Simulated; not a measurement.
## Geometry relaxation, with input and output: C17H40Si17 (part 1 of 2)

System: C17H40Si17 (Si17C17 wurtzite off sphere).
Method: RKS PBE-D4/def2-SVP.

The geometry: GFN2-xTB start.

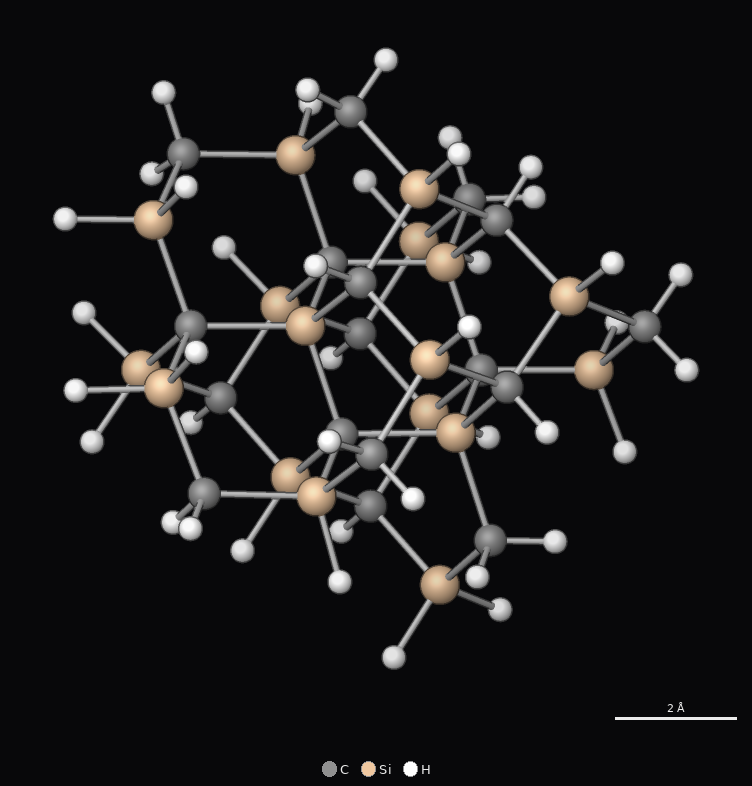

Fig. 1: The structure as given in the input (ball-and-stick view, seen at a tilt). Bond lengths as drawn: C–H 1.09 Å, C–Si 1.89 to 1.93 Å and H–Si 1.48 to 1.49 Å.

Input file:
```yaml
crystal:
  periodic: [false, false, false]
  atoms:
    - {symbol: C, position_ang: [-1.149540, -4.229400, -0.233140]}
    - {symbol: Si, position_ang: [-2.731860, -3.340430, 0.293460]}
    - {symbol: Si, position_ang: [-2.658460, -1.533880, -2.249380]}
    - {symbol: C, position_ang: [-2.694230, -1.553930, -0.342100]}
    - {symbol: Si, position_ang: [-4.259790, -0.693140, 0.294030]}
    - {symbol: C, position_ang: [-4.235320, 1.121410, -0.232990]}
    - {symbol: Si, position_ang: [0.430310, -3.334510, 0.322220]}
    - {symbol: C, position_ang: [0.492180, -3.309590, 2.224150]}
    - {symbol: Si, position_ang: [0.454910, -1.536470, -2.241170]}
    - {symbol: C, position_ang: [-1.104660, -0.636400, -2.842680]}
    - {symbol: C, position_ang: [0.441290, -1.549040, -0.334440]}
    - {symbol: Si, position_ang: [-1.126300, -0.650740, 0.316380]}
    - {symbol: Si, position_ang: [0.441720, -1.536550, 2.898060]}
    - {symbol: C, position_ang: [-1.078140, -0.621740, 2.235130]}
    - {symbol: Si, position_ang: [-1.101040, 1.164390, -2.242210]}
    - {symbol: C, position_ang: [-1.117770, 1.155860, -0.335550]}
    - {symbol: Si, position_ang: [-2.669060, 2.042120, 0.319890]}
    - {symbol: Si, position_ang: [-1.108790, 1.152820, 2.897340]}
    - {symbol: C, position_ang: [-2.618670, 2.084660, 2.222760]}
    - {symbol: Si, position_ang: [3.566180, -1.547350, -2.229640]}
    - {symbol: C, position_ang: [2.022360, -0.643380, -2.842080]}
    - {symbol: C, position_ang: [3.538930, -1.538170, -0.334060]}
    - {symbol: Si, position_ang: [1.992020, -0.640690, 0.330990]}
    - {symbol: C, position_ang: [1.965950, -0.617480, 2.248090]}
    - {symbol: Si, position_ang: [2.011940, 1.159560, -2.239760]}
    - {symbol: C, position_ang: [0.457570, 2.073660, -2.841060]}
    - {symbol: C, position_ang: [2.007950, 1.157430, -0.332830]}
    - {symbol: Si, position_ang: [0.443930, 2.044700, 0.329950]}
    - {symbol: Si, position_ang: [2.010680, 1.160620, 2.898480]}
    - {symbol: C, position_ang: [0.450000, 2.012270, 2.246710]}
    - {symbol: Si, position_ang: [0.449150, 3.862520, -2.229190]}
    - {symbol: C, position_ang: [0.439470, 3.833280, -0.333740]}
    - {symbol: Si, position_ang: [3.555640, 2.051350, 0.304180]}
    - {symbol: C, position_ang: [3.542160, 2.044140, 2.204460]}
    - {symbol: H, position_ang: [-1.154630, -5.243670, 0.157920]}
    - {symbol: H, position_ang: [-1.138110, -4.318450, -1.315800]}
    - {symbol: H, position_ang: [-3.914870, -4.057970, -0.227310]}
    - {symbol: H, position_ang: [-2.866790, -3.389080, 1.765650]}
    - {symbol: H, position_ang: [-2.676250, -2.898260, -2.823870]}
    - {symbol: H, position_ang: [-3.849480, -0.869300, -2.824630]}
    - {symbol: H, position_ang: [-5.473430, -1.357510, -0.227170]}
    - {symbol: H, position_ang: [-4.367840, -0.787870, 1.766020]}
    - {symbol: H, position_ang: [-4.305900, 1.173700, -1.315850]}
    - {symbol: H, position_ang: [-5.116530, 1.624350, 0.157350]}
    - {symbol: H, position_ang: [1.595500, -4.101550, -0.199490]}
    - {symbol: H, position_ang: [-0.337310, -3.883860, 2.627170]}
    - {symbol: H, position_ang: [1.397020, -3.799360, 2.572370]}
    - {symbol: H, position_ang: [0.464810, -2.913420, -2.816780]}
    - {symbol: H, position_ang: [-1.109530, -0.639690, -3.931750]}
    - {symbol: H, position_ang: [0.435880, -1.561790, 4.384330]}
    - {symbol: H, position_ang: [-1.967950, -1.133090, 2.597550]}
    - {symbol: H, position_ang: [-2.288160, 1.862670, -2.818050]}
    - {symbol: H, position_ang: [-2.752300, 3.435150, -0.202530]}
    - {symbol: H, position_ang: [-1.131550, 1.163840, 4.384900]}
    - {symbol: H, position_ang: [-3.530320, 1.653070, 2.627070]}
    - {symbol: H, position_ang: [-2.590390, 3.113160, 2.571750]}
    - {symbol: H, position_ang: [3.585080, -2.933600, -2.738880]}
    - {symbol: H, position_ang: [4.785070, -0.885640, -2.737550]}
    - {symbol: H, position_ang: [2.031220, -0.646590, -3.931490]}
    - {symbol: H, position_ang: [3.561040, -2.557570, 0.040360]}
    - {symbol: H, position_ang: [4.434960, -1.053990, 0.043620]}
    - {symbol: H, position_ang: [2.854310, -1.136680, 2.604600]}
    - {symbol: H, position_ang: [3.211080, 1.850970, -2.792770]}
    - {symbol: H, position_ang: [0.459160, 2.083290, -3.930270]}
    - {symbol: H, position_ang: [2.055210, 1.186420, 4.382560]}
    - {symbol: H, position_ang: [0.446120, 3.041450, 2.602810]}
    - {symbol: H, position_ang: [-0.739760, 4.574490, -2.739620]}
    - {symbol: H, position_ang: [1.633370, 4.586830, -2.733360]}
    - {symbol: H, position_ang: [-0.434330, 4.359820, 0.039140]}
    - {symbol: H, position_ang: [1.304090, 4.369090, 0.047340]}
    - {symbol: H, position_ang: [4.794860, 1.409950, -0.184580]}
    - {symbol: H, position_ang: [3.619110, 3.445190, -0.185000]}
    - {symbol: H, position_ang: [4.442060, 1.563340, 2.577440]}
    - {symbol: H, position_ang: [3.574780, 3.064210, 2.576530]}
basis:
  gaussian: {orbitals: def2-SVP, fitting: {mean_field: def2-universal-jkfit}}
hamiltonian: {xc: pbe, dispersion: d4}
scf: {lower_state_search: "off"}
output: {orbitals: {seedname: orbitals}}
relax: {f_tol: 0.03, max_steps: 70}
```

Machine: 4 CPU threads and a GPU, shared host.

Run as:
```bash
dft run in.yaml --threads 4 --pin off --events-out ev --progress --plain --max-ram 46080MiB --backend cuda --devices 0, --max-vram 37GiB
```

The program's output:
```
Functional definition: PBE
  name "PBE"
  cite "Perdew, Burke & Ernzerhof, Phys. Rev. Lett. 77, 3865 (1996) doi:10.1103/PhysRevLett.77.3865"
  parent pbe
  parameter kappa = 0.804
  parameter beta = 0.06672455060314922
  exchange = pbe_x(kappa = kappa, mu = beta*pi^2/3)
  correlation = pbe_c(beta = beta)
these checks for a lower state are left out or cut short: stability, starts, cluster_reference, orbital_swaps, neighbouring_geometries, increment
4171 factors; integrals over basis functions are off by at most 2.9e-1 eV
mean field evaluation 1: about -151972.4566 eV, gradient 2.0e2 eV
mean field evaluation 2: about -151795.6425 eV, gradient 3.1e2 eV
mean field evaluation 4: about -152062.3268 eV, gradient 3.1e1 eV
mean field evaluation 8: about -152064.9745 eV, gradient 4.5e-1 eV
mean field evaluation 16: about -152064.9109 eV, gradient 9.2e-4 eV
mean field -152064.91094548 eV, -5588.2824039476 hartree, gradient 7.4e-6 eV, S^2 0.000000; 0 other end points of the search recorded, 0 dependent functions left out
the calculation of the forces begins
reference -152064.91103315 eV, -5588.2824071694 hartree; 190, 190 occupied and 554, 554 virtual orbitals, 4171 factors
relax step   1: F+E_penalty+E_count = -152070.85439038 eV  Δ(F+E_penalty+E_count) = +0.000e0 eV  max|allowed force component| = 8.585e-1 eV/Å  Δτ_max = 0.0000 Å  (20 SCF iters, accepted)
these checks for a lower state are left out or cut short: stability, starts, cluster_reference, orbital_swaps, neighbouring_geometries, increment
4171 factors; integrals over basis functions are off by at most 3.0e-1 eV
mean field -152065.28015314 eV, -5588.2959720791 hartree, gradient 2.2e-6 eV, S^2 0.000000; 0 other end points of the search recorded, 0 dependent functions left out
the calculation of the forces begins
reference -152065.28024104 eV, -5588.2959753092 hartree; 190, 190 occupied and 554, 554 virtual orbitals, 4171 factors
relax step   2: F+E_penalty+E_count = -152071.23358330 eV  Δ(F+E_penalty+E_count) = -3.792e-1 eV  max|allowed force component| = 2.913e-1 eV/Å  Δτ_max = 0.0773 Å  (21 SCF iters, accepted)
these checks for a lower state are left out or cut short: stability, starts, cluster_reference, orbital_swaps, neighbouring_geometries, increment
4171 factors; integrals over basis functions are off by at most 3.0e-1 eV
mean field evaluation 32: about -152065.3083 eV, gradient 2.2e-1 eV
mean field -152065.30848669 eV, -5588.2970133178 hartree, gradient 2.1e-6 eV, S^2 0.000000; 0 other end points of the search recorded, 0 dependent functions left out
the calculation of the forces begins
reference -152065.30857456 eV, -5588.2970165468 hartree; 190, 190 occupied and 554, 554 virtual orbitals, 4171 factors
relax step   3: F+E_penalty+E_count = -152071.26561629 eV  Δ(F+E_penalty+E_count) = -3.203e-2 eV  max|allowed force component| = 3.724e-2 eV/Å  Δτ_max = 0.0288 Å  (21 SCF iters, accepted)
these checks for a lower state are left out or cut short: stability, starts, cluster_reference, orbital_swaps, neighbouring_geometries, increment
4171 factors; integrals over basis functions are off by at most 3.0e-1 eV
mean field -152065.31142521 eV, -5588.2971213063 hartree, gradient 1.4e-6 eV, S^2 0.000000; 0 other end points of the search recorded, 0 dependent functions left out
the calculation of the forces begins
reference -152065.31151313 eV, -5588.2971245372 hartree; 190, 190 occupied and 554, 554 virtual orbitals, 4171 factors
relax step   4: F+E_penalty+E_count = -152071.26633336 eV  Δ(F+E_penalty+E_count) = -7.171e-4 eV  max|allowed force component| = 5.933e-3 eV/Å  Δτ_max = 0.0100 Å  (15 SCF iters, accepted)
```

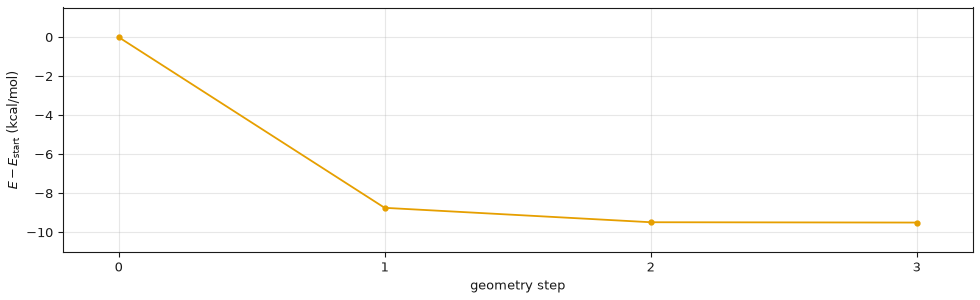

Fig. 2: Progress of the relaxation, step by step (the first geometry is step 0 here and step 1 in the log).

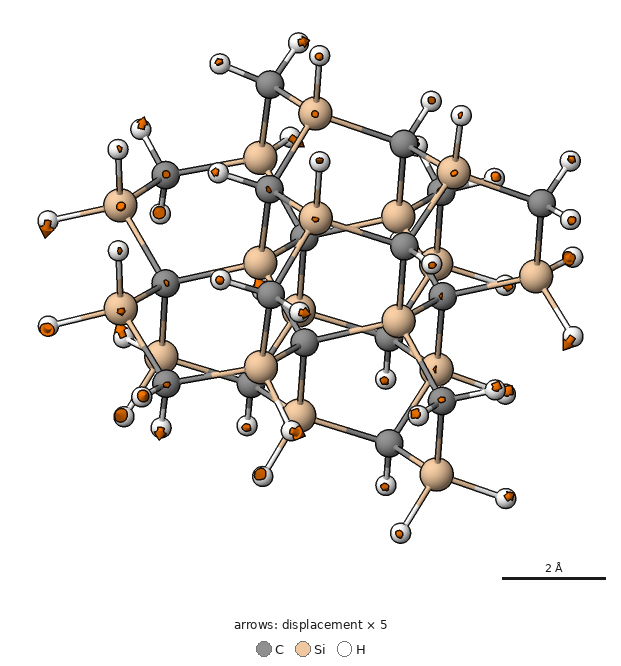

Fig. 3: The starting structure with the displacements as orange arrows, magnified 5 times (ball-and-stick view, seen at a tilt). The two geometries are laid on each other by the best rigid fit. The largest moves after the best rigid fit, 0.077 Å, are those of H37 and H41. Largest moves by element: H 0.077 Å, Si 0.033 Å, C 0.024 Å. Among the contacts that change: Si20–H57 1.477 → 1.508 Å, Si13–H50 1.486 → 1.511 Å, C10–H49 1.089 → 1.113 Å, C22–Si23 1.908 → 1.895 Å. Among the angles that change: C16–Si15–H52 112.4° → 110.0°. After 3 geometry steps the energy has fallen by 9.50 kcal/mol. Largest force component: 0.86 eV/Å at the start, 0.0059 eV/Å at the end. (Atoms are counted from 1 in the order of the input.)

```
Total energy: -152071.26642127 eV, -5588.5159633753 hartree
Atom 0 at    -1.132736    -4.243749    -0.238811 Å, force     0.000067     0.001441     0.002257 eV/Å
Atom 1 at    -2.717741    -3.350062     0.266212 Å, force    -0.003403    -0.003024     0.000758 eV/Å
Atom 2 at    -2.659870    -1.534595    -2.241178 Å, force    -0.002439    -0.001416    -0.001551 eV/Å
Atom 3 at    -2.682003    -1.547252    -0.330570 Å, force     0.002746     0.001608     0.002382 eV/Å
Atom 4 at    -4.260575    -0.675685     0.266100 Å, force    -0.004373    -0.001587     0.000655 eV/Å
Atom 5 at    -4.240767     1.143710    -0.239228 Å, force     0.001119    -0.000601     0.002182 eV/Å
Atom 6 at     0.434119    -3.339625     0.318270 Å, force    -0.000949    -0.002428     0.000284 eV/Å
Atom 7 at     0.506056    -3.316400     2.220559 Å, force     0.003330     0.000773     0.001830 eV/Å
Atom 8 at     0.453829    -1.529692    -2.239266 Å, force     0.002311    -0.003585     0.000385 eV/Å
Atom 9 at    -1.109227    -0.640056    -2.852402 Å, force     0.000431     0.000120    -0.001474 eV/Å
Atom 10 at     0.437915    -1.544517    -0.333018 Å, force     0.000231    -0.000120    -0.002131 eV/Å
Atom 11 at    -1.120148    -0.646107     0.312365 Å, force    -0.001238    -0.000807     0.003234 eV/Å
Atom 12 at     0.441122    -1.543340     2.878589 Å, force    -0.003179    -0.000432     0.001783 eV/Å
Atom 13 at    -1.089011    -0.627872     2.223553 Å, force     0.002618     0.001513    -0.001284 eV/Å
Atom 14 at    -1.096759     1.158499    -2.239585 Å, force    -0.002000     0.003817     0.000483 eV/Å
Atom 15 at    -1.117819     1.152307    -0.333340 Å, force    -0.000041     0.000214    -0.002137 eV/Å
Atom 16 at    -2.673779     2.047755     0.317627 Å, force    -0.002668     0.000431     0.000470 eV/Å
Atom 17 at    -1.115455     1.155145     2.878266 Å, force    -0.002183    -0.002794     0.001752 eV/Å
Atom 18 at    -2.617724     2.098929     2.219907 Å, force     0.002248     0.002144     0.001877 eV/Å
Atom 19 at     3.569412    -1.547085    -2.214314 Å, force     0.003182     0.000066    -0.000767 eV/Å
Atom 20 at     2.018925    -0.646980    -2.847742 Å, force    -0.001876    -0.001007    -0.000103 eV/Å
Atom 21 at     3.531893    -1.539222    -0.311846 Å, force    -0.000110    -0.000614     0.004846 eV/Å
Atom 22 at     1.990150    -0.642770     0.328202 Å, force     0.001345    -0.001698    -0.000277 eV/Å
Atom 23 at     1.967314    -0.616766     2.239855 Å, force     0.001816     0.000382     0.001427 eV/Å
Atom 24 at     1.997342     1.151871    -2.239883 Å, force     0.005641     0.003350    -0.003164 eV/Å
Atom 25 at     0.451085     2.071173    -2.848031 Å, force    -0.001624    -0.001226    -0.000141 eV/Å
Atom 26 at     1.992865     1.149608    -0.332698 Å, force    -0.002619    -0.001501    -0.001212 eV/Å
Atom 27 at     0.439817     2.044670     0.327890 Å, force    -0.000626     0.002052    -0.000408 eV/Å
Atom 28 at     2.019435     1.165264     2.879381 Å, force     0.001144     0.000739     0.002765 eV/Å
Atom 29 at     0.450798     2.012227     2.239538 Å, force     0.001245     0.001172     0.001544 eV/Å
Atom 30 at     0.448795     3.864100    -2.214890 Å, force     0.001392     0.002677    -0.000541 eV/Å
Atom 31 at     0.435456     3.827990    -0.312418 Å, force    -0.000581     0.000161     0.004712 eV/Å
Atom 32 at     3.545494     2.045446     0.299894 Å, force     0.005268     0.003099    -0.005933 eV/Å
Atom 33 at     3.554356     2.050653     2.202905 Å, force    -0.002233    -0.001063     0.005495 eV/Å
Atom 34 at    -1.128347    -5.265364     0.199296 Å, force     0.000781    -0.001175    -0.001052 eV/Å
Atom 35 at    -1.120317    -4.362361    -1.343436 Å, force     0.002241    -0.001641    -0.002246 eV/Å
Atom 36 at    -3.935198    -4.039203    -0.298890 Å, force     0.001695     0.000146     0.001209 eV/Å
Atom 37 at    -2.848710    -3.384094     1.770623 Å, force    -0.002205    -0.000782     0.000618 eV/Å
Atom 38 at    -2.685190    -2.947596    -2.773910 Å, force    -0.000397     0.000489     0.000044 eV/Å
Atom 39 at    -3.895780    -0.849358    -2.774074 Å, force     0.000160    -0.000506     0.000041 eV/Å
Atom 40 at    -5.466559    -1.384743    -0.298975 Å, force     0.000942     0.001501     0.001298 eV/Å
Atom 41 at    -4.355644    -0.771869     1.770523 Å, force    -0.001795    -0.001441     0.000496 eV/Å
Atom 42 at    -4.337246     1.213562    -1.343869 Å, force    -0.000181     0.002840    -0.002355 eV/Å
Atom 43 at    -5.123005     1.658993     0.198718 Å, force    -0.000588     0.001317    -0.000960 eV/Å
Atom 44 at     1.640706    -4.058187    -0.237949 Å, force     0.000456    -0.000114    -0.000508 eV/Å
Atom 45 at    -0.335236    -3.910003     2.637925 Å, force    -0.001871     0.000437    -0.001231 eV/Å
Atom 46 at     1.445869    -3.790123     2.576850 Å, force    -0.000485     0.000557    -0.001552 eV/Å
Atom 47 at     0.450801    -2.946627    -2.768922 Å, force    -0.000238     0.001533     0.000481 eV/Å
Atom 48 at    -1.113145    -0.642519    -3.965544 Å, force    -0.001074    -0.000554    -0.002782 eV/Å
Atom 49 at     0.423367    -1.543440     4.389062 Å, force    -0.000285     0.000303    -0.000346 eV/Å
Atom 50 at    -1.995076    -1.150465     2.604155 Å, force    -0.002115    -0.001253     0.001217 eV/Å
Atom 51 at    -2.324741     1.865303    -2.769438 Å, force     0.001178    -0.000989     0.000446 eV/Å
Atom 52 at    -2.691934     3.451823    -0.239023 Å, force     0.000172     0.000296    -0.000409 eV/Å
Atom 53 at    -1.124644     1.140089     4.388739 Å, force     0.000189    -0.000395    -0.000335 eV/Å
Atom 54 at    -3.552799     1.667986     2.637363 Å, force    -0.000392    -0.001690    -0.001337 eV/Å
Atom 55 at    -2.557227     3.149710     2.575980 Å, force     0.000123    -0.000442    -0.001624 eV/Å
Atom 56 at     3.581227    -2.961558    -2.737606 Å, force    -0.000591     0.001946    -0.000083 eV/Å
Atom 57 at     4.804874    -0.848174    -2.723270 Å, force    -0.000146     0.000246     0.000620 eV/Å
Atom 58 at     2.022024    -0.652354    -3.960804 Å, force     0.001215    -0.000328    -0.001618 eV/Å
Atom 59 at     3.535151    -2.580717     0.071962 Å, force    -0.000054    -0.000001    -0.000791 eV/Å
Atom 60 at     4.439877    -1.038818     0.084447 Å, force    -0.000569     0.000409    -0.000001 eV/Å
Atom 61 at     2.873108    -1.153415     2.601417 Å, force     0.000594     0.000019    -0.001438 eV/Å
Atom 62 at     3.232555     1.864340    -2.744353 Å, force    -0.003335    -0.002007     0.001364 eV/Å
Atom 63 at     0.448082     2.076390    -3.961094 Å, force     0.000359     0.001208    -0.001643 eV/Å
Atom 64 at     2.042489     1.178745     4.389613 Å, force     0.000350     0.000209    -0.000561 eV/Å
Atom 65 at     0.439740     3.065070     2.600882 Å, force     0.000298     0.000661    -0.001366 eV/Å
Atom 66 at    -0.768784     4.583256    -2.739303 Å, force     0.001291    -0.001444    -0.000001 eV/Å
Atom 67 at     1.673282     4.582740    -2.722906 Å, force     0.000013    -0.000318     0.000439 eV/Å
Atom 68 at    -0.465030     4.351815     0.070689 Å, force    -0.000020    -0.000011    -0.000877 eV/Å
Atom 69 at     1.322639     4.363978     0.084440 Å, force     0.000233    -0.000681    -0.000014 eV/Å
Atom 70 at     4.779541     1.361110    -0.233792 Å, force    -0.001053     0.001048     0.000103 eV/Å
Atom 71 at     3.570579     3.456281    -0.233875 Å, force     0.000462    -0.001363     0.000063 eV/Å
Atom 72 at     4.468864     1.548355     2.584271 Å, force     0.000449    -0.000102    -0.001604 eV/Å
Atom 73 at     3.577286     3.093821     2.584173 Å, force     0.000200     0.000215    -0.001701 eV/Å
Dipole moment:     0.056057     0.032371     0.014213 e Å
Checks for a lower state left out: stability, starts, cluster_reference, orbital_swaps, neighbouring_geometries, increment
```

Run time: the PBE-D4/def2-SVP relaxation behind this (74 atoms in its input) took 25 s of wall time on one NVIDIA H100 GPU, with 4 threads of AMD EPYC 7R13. The machine and GPU were shared with other jobs. The program was a development build.
